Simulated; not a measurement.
# GeH (doublet): inputs that go wrong at distance Ge1–H2 = 1.601 Å

3 inputs are run for GeH (doublet) as typed; the log has to tell whether the result can be used and what must change.

Program: an electronic-structure code, Gaussian basis. Level of theory: the settings change from run to run. These are calculated values, not measurements.

19 further runs of the same task are left out: 13 that didn't finish, 6 set aside as unsound or not needed.

## 1. The system

The geometry derives from a PBE0/def2-TZVP stationary point (not a proven minimum). One bond is set to the value named and the two fragments are kept rigid. No spin-orbit coupling is included. The filled d shell of Ge may be among the frozen orbitals whatever the setting's name suggests; the logs give the count.

2 atoms, charge 0, spin multiplicity 2.

Atoms are counted from 1 here; the program's logs count them from 0.

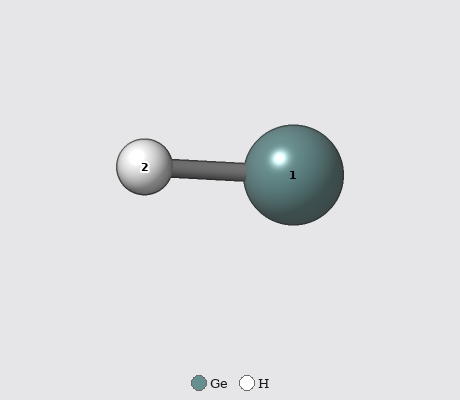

The geometry (germanium teal, hydrogen white); atoms are numbered from 1 in the order of the file.

## 2. Attempt 1

Input file in.yaml:

```yaml
crystal:
  periodic: [false, false, false]
  atoms:
    - {symbol: Ge, position_ang: [0.000000, 0.000000, 0.000000]}
    - {symbol: H, position_ang: [0.000000, 0.000000, 1.601240]}
basis:
  gaussian: {orbitals: cc-pVDZ}
magnetization: {spin_polarized: false, initial_magnetization: 1}
correlation: {method: fic_mrcisd_q, electrons: outside_noble_gas, active_space: {window: {electrons: 3, orbitals: 3}, states: [{multiplicity: 2, weights: [1, 1]}], root: 2}}
```

Launch:

```
$ dft run in.yaml --threads 1 --pin off --events-out ev --progress --plain --max-ram 2393MiB
```

What it wrote:

```text
Error: the active space averages no state 2, counted from zero
```

Run time: 0.03 s. Hardware: 1 thread of Arm Neoverse V2, shared host.

**Diagnosis.** The run was refused. The root asked for lies beyond the states averaged. To mend it, average more states or name a lower root.

## 3. Attempt 2

Input file in.yaml:

```yaml
crystal:
  periodic: [false, false, false]
  atoms:
    - {symbol: Ge, position_ang: [0.000000, 0.000000, 0.000000]}
    - {symbol: H, position_ang: [0.000000, 0.000000, 1.601240]}
basis:
  gaussian: {orbitals: 6-31G, fitting: {mean_field: def2-universal-jkfit}}
magnetization: {spin_polarized: false, initial_magnetization: 1}
correlation: {method: ccsd_t, frozen_orbitals: {Ge: 20}}
output: {forces: true}
```

The command is unchanged.

What it wrote:

```text
Functional definition: HF
  name "HF"
  cite "Fock, Z. Phys. 61, 126 (1930) doi:10.1007/BF01340294"
  parent pbe
  exchange = exact_x
  correlation = 0
Error: "frozen_orbitals" has no count for H
```

Run time: 0.03 s. Hardware: 1 thread of Arm Neoverse V2, shared host.

What is wrong: The run was refused. The frozen-orbital counts are incomplete or too large. To mend it, leave frozen_orbitals out, or give each element a count that its core has.

## 4. Attempt 3

Input file in.yaml:

```yaml
crystal:
  periodic: [false, false, false]
  atoms:
    - {symbol: Ge, position_ang: [0.000000, 0.000000, 0.000000]}
    - {symbol: H, position_ang: [0.000000, 0.000000, 1.601240]}
basis:
  gaussian: {orbitals: cc-pVTZ}
magnetization: {spin_polarized: false, initial_magnetization: 1}
correlation: {active_space: {ras: {orbitals: [2, 1, 40], electrons: 2, max_holes: 2, max_particles: 2}, fixed_orbitals: true}}
scf: {lower_state_search: off}
output: {forces: true}
```

The command is unchanged.

What it wrote:

```text
Functional definition: HF
  name "HF"
  cite "Fock, Z. Phys. 61, 126 (1930) doi:10.1007/BF01340294"
  parent pbe
  exchange = exact_x
  correlation = 0
these checks for a lower state are left out or cut short: starts, cluster_reference, orbital_swaps, neighbouring_geometries, increment
358 factors; integrals over basis functions are off by at most 1.0e-3 eV
mean field evaluation 1: about -56488.6339 eV, gradient 6.1e0 eV
mean field evaluation 2: about -56488.6339 eV, gradient 6.1e0 eV
mean field evaluation 4: about -56488.9268 eV, gradient 9.4e-1 eV
mean field evaluation 8: about -56488.9291 eV, gradient 4.6e-4 eV
mean field -56488.92909476 eV, -2075.9298546609 hartree, gradient 1.8e-6 eV, S^2 0.750000; 0 other end points of the search recorded, 0 dependent functions left out
reference -56488.92909476 eV, -2075.9298546609 hartree; 17, 16 occupied and 40, 41 virtual orbitals, 358 factors
Error: 2 electrons in 43 orbitals form no window around the highest filled level of the reference
```

It took 0.33 s on 1 thread of Arm Neoverse V2, shared host.

Diagnosis: The run stopped with an error. The electron count of the restricted space is wrong. Fix: count the correlated electrons again.

## 5. How the runs ended

| attempt | level | ended | cause | time |
| --- | --- | --- | --- | --- |
| 1 | MRCISD+Q(3,3)/cc-pVDZ | refused | the root asked for lies beyond the states averaged | 0.03 s |
| 2 | CCSD(T) on ROHF/6-31G | refused | the frozen-orbital counts are incomplete or too large | 0.03 s |
| 3 | CISD/cc-pVTZ | stopped by an error | the electron count of the restricted space is wrong | 0.33 s |

2 refused, 1 stopped by an error.
